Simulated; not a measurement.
# AlClFGaH2: single points with varied inputs

Aim: run AlClFGaH2 under a spread of inputs, and see what each costs and gives.

Program: an electronic-structure code, Gaussian basis. Level of theory: the settings change from run to run. These are calculated values, not measurements.

### Step 1. The relaxed structure

The geometry comes from an earlier relaxation with PBE0-D4 in a triple-zeta def2 set; it is a stationary point.

6 atoms, charge 0, spin multiplicity 1.

Atoms are counted from 1 here; the program's logs count them from 0.

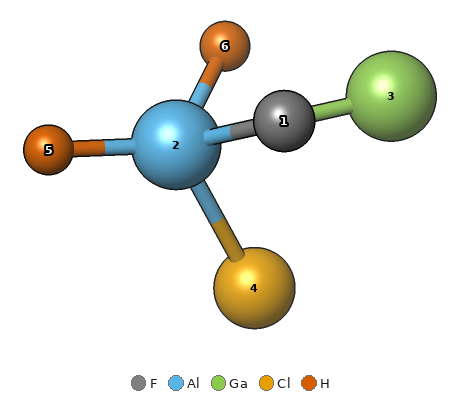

The structure; fluorine grey, aluminium blue, gallium green, chlorine amber, hydrogen orange; atoms are numbered from 1 in the order of the file.

### Step 2. wB97M-V/pcseg-2

This run has multiplicity 3, density fitting with def2-universal-jkfit.

The input, in.yaml:

```yaml
crystal:
  periodic: [false, false, false]
  atoms:
    - {symbol: F, position_ang: [-1.303201, 0.643161, -0.412141]}
    - {symbol: Al, position_ang: [0.398645, 0.377162, -0.398861]}
    - {symbol: Ga, position_ang: [-1.235251, -0.857468, 1.404497]}
    - {symbol: Cl, position_ang: [0.354130, -1.802393, -0.671153]}
    - {symbol: H, position_ang: [1.374373, 1.272774, -1.237749]}
    - {symbol: H, position_ang: [0.453403, 0.302663, 1.269208]}
basis:
  gaussian: {orbitals: pcseg-2, fitting: {mean_field: def2-universal-jkfit}}
magnetization: {spin_polarized: true, initial_magnetization: 2}
hamiltonian: {xc: {name: wB97M-V}}
output: {forces: true}
```

Started as:

```console
$ dft run in.yaml --threads 2 --pin off --events-out ev --progress --plain --max-ram 4352MiB
```

Output (excerpt; [...] marks lines left out):

```text
Functional definition: wB97M-V
  name "wB97M-V"
  cite "Mardirossian & Head-Gordon, J. Chem. Phys. 144, 214110 (2016) doi:10.1063/1.4952647"
  cite "Becke, J. Chem. Phys. 107, 8554 (1997) doi:10.1063/1.475007"
  cite "Vydrov & Van Voorhis, J. Chem. Phys. 133, 244103 (2010) doi:10.1063/1.3521275"
  # Of w^i u^j: cxij and so on, Table III.
[...]
  gx(w, u) = 1 - cx + cx01*u + cx10*w
  gss(w, u) = css00 + css04*u^4 + css10*w + css20*w^2 + css43*w^4*u^3
  gos(w, u) = cos00 + cos10*w + (cos20 + cos21*u)*w^2 + (cos60 + cos61*u)*w^6
[...]
      + integral(e_c_pw_mod_opposite_spin*gos(b97_w_opposite, b97_u_opposite)) + vv10(b, c)
635 factors; integrals over basis functions are off by at most 1.3e0 eV
635 factors; integrals over basis functions are off by at most 1.6e-5 eV
[...]
mean field -74245.14691082 eV, -2728.4588238044 hartree, gradient 4.7e-6 eV, S^2 2.003629; 4 other end points of the search recorded, 0 dependent functions left out
[...]
reference -74245.14696697 eV, -2728.4588258681 hartree; 37, 35 occupied and 132, 134 virtual orbitals, 635 factors
Total energy: -74245.14696697 eV, -2728.4588258681 hartree
Atom 0 at    -1.303201     0.643161    -0.412141 Å, force     0.358953     0.126604    -0.229258 eV/Å
Atom 1 at     0.398645     0.377162    -0.398861 Å, force    -0.342120     0.187693    -0.743050 eV/Å
Atom 2 at    -1.235251    -0.857468     1.404497 Å, force     1.078501     0.103005    -0.112823 eV/Å
Atom 3 at     0.354130    -1.802393    -0.671153 Å, force    -0.303070     0.095939     0.246570 eV/Å
Atom 4 at     1.374373     1.272774    -1.237749 Å, force    -0.027284    -0.137706     0.173819 eV/Å
Atom 5 at     0.453403     0.302663     1.269208 Å, force    -0.764981    -0.375535     0.664742 eV/Å
Dipole moment:    -0.000215     0.044507     0.329740 e Å
```

Run time: 57 s. Hardware: 2 threads of Arm Neoverse V2, shared host; peak memory 0.94 GiB.

Largest force 1.089 eV/Å, dipole 1.60 D, ⟨S²⟩ 2.004.

### Step 3. wB97X-V/aug-pcseg-2

Options: atoms shaken by 0.03 Å, the search for lower states set to off.

The input, in.yaml:

```yaml
crystal:
  periodic: [false, false, false]
  atoms:
    - {symbol: F, position_ang: [-1.318259, 0.609342, -0.444728]}
    - {symbol: Al, position_ang: [0.420444, 0.400887, -0.335733]}
    - {symbol: Ga, position_ang: [-1.240601, -0.886361, 1.395880]}
    - {symbol: Cl, position_ang: [0.301569, -1.791136, -0.632611]}
    - {symbol: H, position_ang: [1.366880, 1.286308, -1.304393]}
    - {symbol: H, position_ang: [0.474702, 0.261904, 1.288024]}
basis:
  gaussian: {orbitals: aug-pcseg-2}
hamiltonian: {xc: {name: wB97X-V}}
scf: {lower_state_search: off}
output: {forces: true}
```

Same command.

Output (excerpt; [...] marks lines left out):

```text
Functional definition: wB97X-V
  name "wB97X-V"
  cite "Mardirossian & Head-Gordon, Phys. Chem. Chem. Phys. 16, 9904 (2014) doi:10.1039/C3CP54374A"
  cite "Becke, J. Chem. Phys. 107, 8554 (1997) doi:10.1063/1.475007"
  cite "Vydrov & Van Voorhis, J. Chem. Phys. 133, 244103 (2010) doi:10.1063/1.3521275"
[...]
      + integral(e_c_pw_opposite_spin*poly(b97_u_opposite, cos0, cos1)) + vv10(b, c)
[...]
1434 factors; their error is unknown
470 factors; integrals over basis functions are off by at most 2.9e-5 eV
[...]
mean field -74245.64805545 eV, -2728.4772405299 hartree, gradient 2.6e-6 eV, S^2 0.000000; 0 other end points of the search recorded, 0 dependent functions left out
[...]
reference -74245.64805239 eV, -2728.4772404177 hartree; 36, 36 occupied and 215, 215 virtual orbitals, 1434 factors
Total energy: -74245.64805239 eV, -2728.4772404177 hartree
Atom 0 at    -1.318259     0.609342    -0.444728 Å, force     0.543235     0.055238     0.323957 eV/Å
Atom 1 at     0.420444     0.400887    -0.335733 Å, force    -0.164419     0.256651    -1.059015 eV/Å
Atom 2 at    -1.240601    -0.886361     1.395880 Å, force    -0.245145    -0.113083     0.059568 eV/Å
Atom 3 at     0.301569    -1.791136    -0.632611 Å, force     0.156785    -0.075797    -0.035010 eV/Å
Atom 4 at     1.366880     1.286308    -1.304393 Å, force    -0.336766    -0.351522     0.549952 eV/Å
Atom 5 at     0.474702     0.261904     1.288024 Å, force     0.046311     0.228512     0.160548 eV/Å
Dipole moment:    -0.101796    -0.009502     0.522519 e Å
Checks for a lower state left out: stability, starts, cluster_reference, orbital_swaps, neighbouring_geometries, increment
```

It took 18 s on 2 threads of Arm Neoverse V2, shared host; peak memory 1 GiB.

Largest force 1.102 eV/Å, dipole 2.56 D.

### Step 4. RPBE/aug-cc-pVDZ

Set apart from the defaults: charge +1, multiplicity 2, atoms shaken by 0.15 Å, high accuracy, the search for lower states set to light.

The input, in.yaml:

```yaml
crystal:
  periodic: [false, false, false]
  atoms:
    - {symbol: F, position_ang: [-1.275488, 0.964426, -0.259844]}
    - {symbol: Al, position_ang: [0.537405, 0.542455, -0.484508]}
    - {symbol: Ga, position_ang: [-1.531393, -0.813103, 1.311742]}
    - {symbol: Cl, position_ang: [0.195139, -1.735302, -0.820142]}
    - {symbol: H, position_ang: [1.465705, 1.126949, -1.126503]}
    - {symbol: H, position_ang: [0.520240, 0.238968, 1.482323]}
basis:
  gaussian: {orbitals: aug-cc-pVDZ}
total_charge: 1
magnetization: {spin_polarized: true, initial_magnetization: 1}
hamiltonian: {xc: {name: RPBE}}
accuracy: high
scf: {lower_state_search: light}
```

Same command.

Output:

```text
Functional definition: RPBE
  name "RPBE"
  cite "Hammer, Hansen & Nørskov, Phys. Rev. B 59, 7413 (1999) doi:10.1103/PhysRevB.59.7413"
  cite "Perdew, Burke & Ernzerhof, Phys. Rev. Lett. 77, 3865 (1996) doi:10.1103/PhysRevLett.77.3865"
  parameter kappa = 0.804
  parameter beta = 0.06672455060314922
  exchange = rpbe_x(kappa = kappa, mu = beta*pi^2/3)
  correlation = pbe_c(beta = beta)
2657 factors; integrals over basis functions are off by at most 4.2e-9 eV
mean field evaluation 1: about -74220.6795 eV, gradient 5.8e1 eV
mean field evaluation 2: about -73887.7250 eV, gradient 1.6e2 eV
mean field evaluation 4: about -74230.2992 eV, gradient 2.5e1 eV
mean field evaluation 8: about -74235.6237 eV, gradient 1.8e0 eV
mean field evaluation 16: about -74235.6483 eV, gradient 1.4e-2 eV
mean field evaluation 32: about -74233.6311 eV, gradient 1.1e1 eV
mean field -74235.64826719 eV, -2728.1097550897 hartree, gradient 4.0e-8 eV, S^2 0.758092; 5 other end points of the search recorded, 0 dependent functions left out
reference -74235.64827666 eV, -2728.1097554376 hartree; 36, 35 occupied and 95, 96 virtual orbitals, 2657 factors
Total energy: -74235.64827666 eV, -2728.1097554376 hartree
```

It took 20 s on 2 threads of Arm Neoverse V2, shared host; peak memory 0.59 GiB.

⟨S²⟩ 0.758.

### Step 5. RPBE/STO-3G

This run has atoms shaken by 0.08 Å, D3(BJ) with three-body dispersion.

The input, in.yaml:

```yaml
crystal:
  periodic: [false, false, false]
  atoms:
    - {symbol: F, position_ang: [-1.349726, 0.644322, -0.422160]}
    - {symbol: Al, position_ang: [0.373885, 0.454094, -0.420816]}
    - {symbol: Ga, position_ang: [-1.280239, -0.787755, 1.403103]}
    - {symbol: Cl, position_ang: [0.395528, -1.696263, -0.525122]}
    - {symbol: H, position_ang: [1.410897, 1.396945, -1.423070]}
    - {symbol: H, position_ang: [0.515542, 0.303417, 1.432427]}
basis:
  gaussian: {orbitals: STO-3G}
hamiltonian: {xc: {name: RPBE}, dispersion: d3bjatm}
```

Launched as before.

Output (excerpt; [...] marks lines left out):

```text
Functional definition: RPBE
  name "RPBE"
  cite "Hammer, Hansen & Nørskov, Phys. Rev. B 59, 7413 (1999) doi:10.1103/PhysRevB.59.7413"
  cite "Perdew, Burke & Ernzerhof, Phys. Rev. Lett. 77, 3865 (1996) doi:10.1103/PhysRevLett.77.3865"
[...]
470 factors; integrals over basis functions are off by at most 6.9e-5 eV
[...]
mean field -73372.69592700 eV, -2696.3968415178 hartree, gradient 1.9e-5 eV, S^2 0.000000; 10 other end points of the search recorded, 0 dependent functions left out
reference -73372.69594759 eV, -2696.3968422745 hartree; 36, 36 occupied and 7, 7 virtual orbitals, 470 factors
Total energy: -73374.01405556 eV, -2696.4452818488 hartree
```

Wall time 3.3 s (2 threads of Arm Neoverse V2, shared host).

### Step 6. r2SCANh/def2-TZVPD

This run has a grid of angular degree 23, finite nuclei, D4 dispersion.

The input, in.yaml:

```yaml
crystal:
  periodic: [false, false, false]
  atoms:
    - {symbol: F, position_ang: [-1.303201, 0.643161, -0.412141]}
    - {symbol: Al, position_ang: [0.398645, 0.377162, -0.398861]}
    - {symbol: Ga, position_ang: [-1.235251, -0.857468, 1.404497]}
    - {symbol: Cl, position_ang: [0.354130, -1.802393, -0.671153]}
    - {symbol: H, position_ang: [1.374373, 1.272774, -1.237749]}
    - {symbol: H, position_ang: [0.453403, 0.302663, 1.269208]}
basis:
  gaussian: {orbitals: def2-TZVPD, final_grid: {core_spheres: 8, valence_spheres: 7, degree: 23}, nuclear_model: gaussian}
hamiltonian: {xc: {name: r2SCANh}, dispersion: d4}
output: {forces: true}
```

The command is unchanged.

Output (excerpt; [...] marks lines left out):

```text
Functional definition: r2SCANh
  name "r2SCANh"
  cite "Bursch, Neugebauer, Ehlert & Grimme, J. Chem. Phys. 156, 134105 (2022) doi:10.1063/5.0086040"
  cite "Furness, Kaplan, Ning, Perdew & Sun, J. Phys. Chem. Lett. 11, 8208 (2020) doi:10.1021/acs.jpclett.0c02405"
  cite "Furness, Kaplan, Ning, Perdew & Sun, J. Phys. Chem. Lett. 11, 9248 (2020) doi:10.1021/acs.jpclett.0c03077"
  parent r2scan
[...]
1250 factors; their error is unknown
[...]
mean field -74249.38022112 eV, -2728.6143950886 hartree, gradient 9.5e-6 eV, S^2 0.000000; 0 other end points of the search recorded, 0 dependent functions left out
[...]
reference -74249.38024019 eV, -2728.6143957895 hartree; 36, 36 occupied and 165, 165 virtual orbitals, 1250 factors
Total energy: -74249.41759808 eV, -2728.6157686667 hartree
Atom 0 at    -1.303201     0.643161    -0.412141 Å, force     0.093291    -0.049869     0.034705 eV/Å
Atom 1 at     0.398645     0.377162    -0.398861 Å, force    -0.066094    -0.008200     0.018355 eV/Å
Atom 2 at    -1.235251    -0.857468     1.404497 Å, force     0.080736     0.074447    -0.071903 eV/Å
Atom 3 at     0.354130    -1.802393    -0.671153 Å, force    -0.017204     0.040109     0.015916 eV/Å
Atom 4 at     1.374373     1.272774    -1.237749 Å, force    -0.033109    -0.022887     0.024790 eV/Å
Atom 5 at     0.453403     0.302663     1.269208 Å, force    -0.057619    -0.033600    -0.021862 eV/Å
Dipole moment:    -0.131495    -0.017264     0.431693 e Å
```

Wall time 7 s (2 threads of Arm Neoverse V2, shared host); peak memory 0.61 GiB.

Largest force 0.131 eV/Å, dipole 2.17 D.

### Step 7. B3LYP/def2-TZVPD

This run has D3(BJ) dispersion, high accuracy.

in.yaml: that of step 6 with these lines changed.

```diff
@@ -10,4 +10,5 @@
 basis:
-  gaussian: {orbitals: def2-TZVPD, final_grid: {core_spheres: 8, valence_spheres: 7, degree: 23}, nuclear_model: gaussian}
-hamiltonian: {xc: {name: r2SCANh}, dispersion: d4}
+  gaussian: {orbitals: def2-TZVPD}
+hamiltonian: {xc: {name: B3LYP}, dispersion: d3bj}
+accuracy: high
 output: {forces: true}
```

Launched as before.

Output (excerpt; [...] marks lines left out):

```text
Functional definition: B3LYP
  name "B3LYP"
  cite "Stephens, Devlin, Chabalowski & Frisch, J. Phys. Chem. 98, 11623 (1994) doi:10.1021/j100096a001"
  cite "Becke, Phys. Rev. A 38, 3098 (1988) doi:10.1103/PhysRevA.38.3098"
  cite "Lee, Yang & Parr, Phys. Rev. B 37, 785 (1988) doi:10.1103/PhysRevB.37.785"
  cite "Vosko, Wilk & Nusair, Can. J. Phys. 58, 1200 (1980) doi:10.1139/p80-159"
[...]
3197 factors; integrals over basis functions are off by at most 4.4e-9 eV
[...]
mean field -74255.68507196 eV, -2728.8460940835 hartree, gradient 7.3e-8 eV, S^2 0.000000; 0 other end points of the search recorded, 0 dependent functions left out
[...]
reference -74255.68511118 eV, -2728.8460955249 hartree; 36, 36 occupied and 165, 165 virtual orbitals, 3197 factors
Total energy: -74255.98194735 eV, -2728.8570040529 hartree
Atom 0 at    -1.303201     0.643161    -0.412141 Å, force    -0.111122     0.102734    -0.091283 eV/Å
Atom 1 at     0.398645     0.377162    -0.398861 Å, force     0.239906     0.198120     0.001062 eV/Å
Atom 2 at    -1.235251    -0.857468     1.404497 Å, force    -0.209426    -0.114257     0.280380 eV/Å
Atom 3 at     0.354130    -1.802393    -0.671153 Å, force     0.089895    -0.183980    -0.132602 eV/Å
Atom 4 at     1.374373     1.272774    -1.237749 Å, force    -0.062986    -0.051285     0.045394 eV/Å
Atom 5 at     0.453403     0.302663     1.269208 Å, force     0.053732     0.048668    -0.102951 eV/Å
Dipole moment:    -0.157262    -0.030829     0.469358 e Å
```

Run time: 26 s. Hardware: 2 threads of Arm Neoverse V2, shared host; peak memory 1.1 GiB.

Largest force 0.368 eV/Å, dipole 2.38 D.

### Step 8. HSE06/STO-3G

in.yaml: that of step 7 with these lines changed.

```diff
@@ -10,5 +10,3 @@
 basis:
-  gaussian: {orbitals: def2-TZVPD}
-hamiltonian: {xc: {name: B3LYP}, dispersion: d3bj}
-accuracy: high
-output: {forces: true}
+  gaussian: {orbitals: STO-3G}
+hamiltonian: {xc: {name: HSE06}}
```

Launched as before.

Output (excerpt; [...] marks lines left out):

```text
Functional definition: HSE06
  name "HSE06"
  cite "Heyd, Scuseria & Ernzerhof, J. Chem. Phys. 118, 8207 (2003) doi:10.1063/1.1564060"
  cite "Krukau, Vydrov, Izmaylov & Scuseria, J. Chem. Phys. 125, 224106 (2006) doi:10.1063/1.2404663"
  cite "Heyd & Scuseria, J. Chem. Phys. 120, 7274 (2004) doi:10.1063/1.1668634"
  cite "Ernzerhof & Perdew, J. Chem. Phys. 109, 3313 (1998) doi:10.1063/1.476928"
  cite "Perdew, Burke & Ernzerhof, Phys. Rev. Lett. 77, 3865 (1996) doi:10.1103/PhysRevLett.77.3865"
  parent pbe
[...]
  # The whole range is PBE's own exchange, as in plane waves. The composition of these papers is wPBEh.
[...]
469 factors; integrals over basis functions are off by at most 7.7e-5 eV
65 factors; integrals over basis functions are off by at most 1.9e-7 eV
[...]
mean field -73361.91156759 eV, -2696.0005236194 hartree, gradient 6.1e-6 eV, S^2 0.000000; 6 other end points of the search recorded, 0 dependent functions left out
reference -73361.91158792 eV, -2696.0005243665 hartree; 36, 36 occupied and 7, 7 virtual orbitals, 469 factors
Total energy: -73361.91158792 eV, -2696.0005243665 hartree
```

It took 3.3 s on 2 threads of Arm Neoverse V2, shared host.

### Step 9. B3LYP5/pcseg-2

This run has unrestricted orbitals, density fitting with def2-universal-jkfit, the search for lower states set to light.

in.yaml: that of step 8 with these lines changed.

```diff
@@ -10,3 +10,5 @@
 basis:
-  gaussian: {orbitals: STO-3G}
-hamiltonian: {xc: {name: HSE06}}
+  gaussian: {orbitals: pcseg-2, fitting: {mean_field: def2-universal-jkfit}}
+magnetization: {spin_polarized: true, initial_magnetization: 0}
+hamiltonian: {xc: {name: B3LYP5}}
+scf: {lower_state_search: light}
```

Same command.

Output (excerpt; [...] marks lines left out):

```text
Functional definition: B3LYP5
  name "B3LYP5"
  cite "Stephens, Devlin, Chabalowski & Frisch, J. Phys. Chem. 98, 11623 (1994) doi:10.1021/j100096a001"
  cite "Becke, Phys. Rev. A 38, 3098 (1988) doi:10.1103/PhysRevA.38.3098"
  cite "Lee, Yang & Parr, Phys. Rev. B 37, 785 (1988) doi:10.1103/PhysRevB.37.785"
  cite "Vosko, Wilk & Nusair, Can. J. Phys. 58, 1200 (1980) doi:10.1139/p80-159"
[...]
635 factors; integrals over basis functions are off by at most 1.3e0 eV
[...]
mean field -74249.59778862 eV, -2728.6223905468 hartree, gradient 2.1e-5 eV, S^2 0.000000; 0 other end points of the search recorded, 0 dependent functions left out
reference -74249.59805113 eV, -2728.6224001939 hartree; 36, 36 occupied and 133, 133 virtual orbitals, 635 factors
Total energy: -74249.59805113 eV, -2728.6224001939 hartree
```

It took 5.5 s on 2 threads of Arm Neoverse V2, shared host.

⟨S²⟩ 0.000.

### Step 10. wB97X-V/pcseg-2

Set apart from the defaults: coordinates scaled by 0.92, the search for lower states set to full.

The input, in.yaml:

```yaml
crystal:
  periodic: [false, false, false]
  atoms:
    - {symbol: F, position_ang: [-1.198945, 0.591708, -0.379170]}
    - {symbol: Al, position_ang: [0.366753, 0.346989, -0.366952]}
    - {symbol: Ga, position_ang: [-1.136431, -0.788870, 1.292138]}
    - {symbol: Cl, position_ang: [0.325800, -1.658202, -0.617461]}
    - {symbol: H, position_ang: [1.264424, 1.170952, -1.138729]}
    - {symbol: H, position_ang: [0.417131, 0.278450, 1.167671]}
basis:
  gaussian: {orbitals: pcseg-2}
hamiltonian: {xc: {name: wB97X-V}}
scf: {lower_state_search: full}
output: {forces: true}
```

The command is unchanged.

Output (excerpt; [...] marks lines left out):

```text
Functional definition: wB97X-V
  name "wB97X-V"
  cite "Mardirossian & Head-Gordon, Phys. Chem. Chem. Phys. 16, 9904 (2014) doi:10.1039/C3CP54374A"
  cite "Becke, J. Chem. Phys. 107, 8554 (1997) doi:10.1063/1.475007"
  cite "Vydrov & Van Voorhis, J. Chem. Phys. 133, 244103 (2010) doi:10.1063/1.3521275"
[...]
      + integral(e_c_pw_opposite_spin*poly(b97_u_opposite, cos0, cos1)) + vv10(b, c)
1180 factors; their error is unknown
219 factors; integrals over basis functions are off by at most 3.0e-5 eV
[...]
mean field -74244.65927942 eV, -2728.4409036810 hartree, gradient 2.5e-5 eV, S^2 0.000000; 0 other end points of the search recorded, 0 dependent functions left out
[...]
reference -74244.65927711 eV, -2728.4409035961 hartree; 36, 36 occupied and 133, 133 virtual orbitals, 1180 factors
Total energy: -74244.65927711 eV, -2728.4409035961 hartree
Atom 0 at    -1.198945     0.591708    -0.379170 Å, force    -4.448649     1.236094    -0.531535 eV/Å
Atom 1 at     0.366753     0.346989    -0.366952 Å, force     3.162561     1.139546    -0.484686 eV/Å
Atom 2 at    -1.136431    -0.788870     1.292138 Å, force    -1.040561    -0.673950     1.438913 eV/Å
Atom 3 at     0.325800    -1.658202    -0.617461 Å, force     0.416532    -3.278733    -0.896720 eV/Å
Atom 4 at     1.264424     1.170952    -1.138729 Å, force     1.499048     1.385092    -1.218407 eV/Å
Atom 5 at     0.417131     0.278450     1.167671 Å, force     0.411069     0.191952     1.692434 eV/Å
Dipole moment:    -0.033550     0.020144     0.237013 e Å
```

Wall time 13 s (2 threads of Arm Neoverse V2, shared host); peak memory 0.57 GiB.

Largest force 4.648 eV/Å, dipole 1.15 D.

### Step 11. The runs in one table

```csv
level,charge,multiplicity,geometry,functions,energy (eV),time
wB97M-V/pcseg-2,0,3,relaxed,169,-74245.147,57 s
wB97X-V/aug-pcseg-2,0,1,shaken,251,-74245.648,18 s
RPBE/aug-cc-pVDZ,1,2,shaken,131,-74235.648,20 s
RPBE/STO-3G,0,1,shaken,43,-73374.014,3.3 s
r2SCANh/def2-TZVPD,0,1,relaxed,201,-74249.418,7 s
B3LYP/def2-TZVPD,0,1,relaxed,201,-74255.982,26 s
HSE06/STO-3G,0,1,relaxed,43,-73361.912,3.3 s
B3LYP5/pcseg-2,0,1,relaxed,169,-74249.598,5.5 s
wB97X-V/pcseg-2,0,1,scaled,169,-74244.659,13 s
```

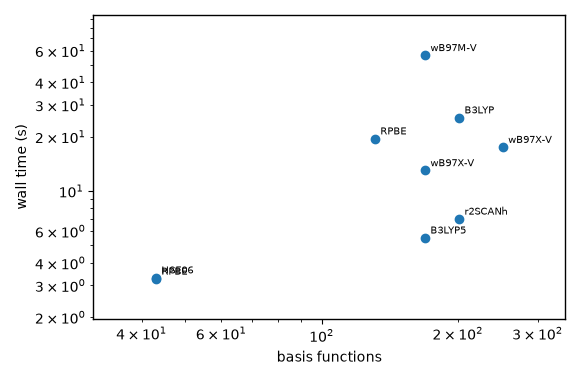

Wall time against the number of basis functions (shared host).

### Step 12. What came out

```
                                         quantity                  value
                                             runs                      9
                                         quickest     RPBE/STO-3G, 3.3 s
                                          slowest  wB97M-V/pcseg-2, 57 s
spread of total energies, same state and geometry               894.1 eV
                  dipole, same state and geometry         2.17 to 2.38 D
```

**Reading.** Run time spans a factor of 17, from RPBE/STO-3G to wB97M-V/pcseg-2. The jobs differ in tasks and options as well as level. Total energies at one charge and spin differ by 894 eV between levels, so only differences within one level mean anything. At the PBE0-D4/def2-TZVP geometry and in the same state, runs without warnings or point charges leave forces up to 0.37 eV/Å (B3LYP/def2-TZVPD), against 4.6 eV/Å where the atoms were moved.
